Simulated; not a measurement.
# PtTe₂: density of states, r²SCAN and LDA

Moncheite (PtTe₂) in the trigonal space group P3̄m1, a = 4.010 Å and c = 5.201 Å. The same cell was run with r²SCAN and LDA. Each set counts from its own Fermi level. Curves are smoothed (Gaussian, σ = 0.1 eV).

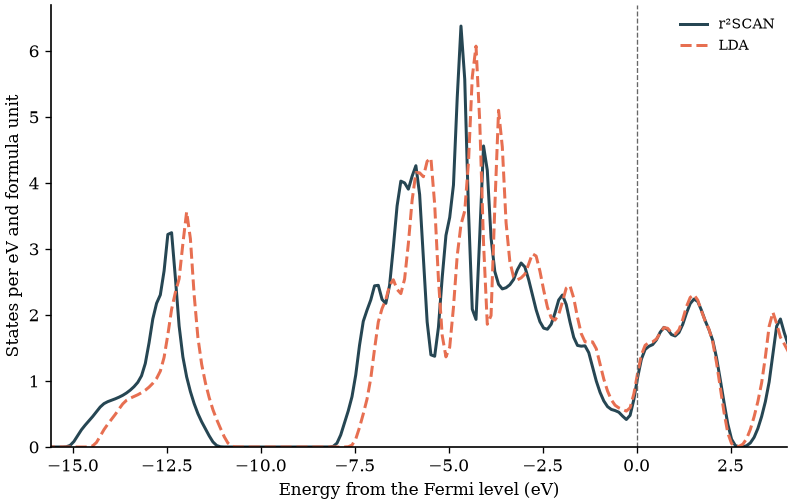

Means are taken over the group of filled bands that holds most of a shell.

```
 level  states at the Fermi level (per eV and formula unit)  mean energy of filled Te 5s (eV)  mean energy of filled Pt 5d (eV)  mean energy of filled Te 5p (eV)
r²SCAN                                                 1.00                            −12.79                             −4.66                             −4.10
   LDA                                                  1.1                            −12.31                             −4.28                             −3.84
```

Counted from the Fermi level, the filled Te 5s states lie at −12.31 eV on average with LDA and at −12.79 eV with r²SCAN.

The run has no spin–orbit coupling, which matters for Pt and Te.

Unless a measurement is named, the values are calculated.

Run times and hardware (SCF, bands and DOS, Te2Pt, 3 atoms, k-mesh 6×6×6, dense mesh 12×12×10), all on 2 threads of Arm Neoverse V2, shared host:

| level | cutoff | wall time |
| --- | --- | --- |
| r2SCAN | 500 eV | 23 s |
| LDA | 420 eV | 11 s |
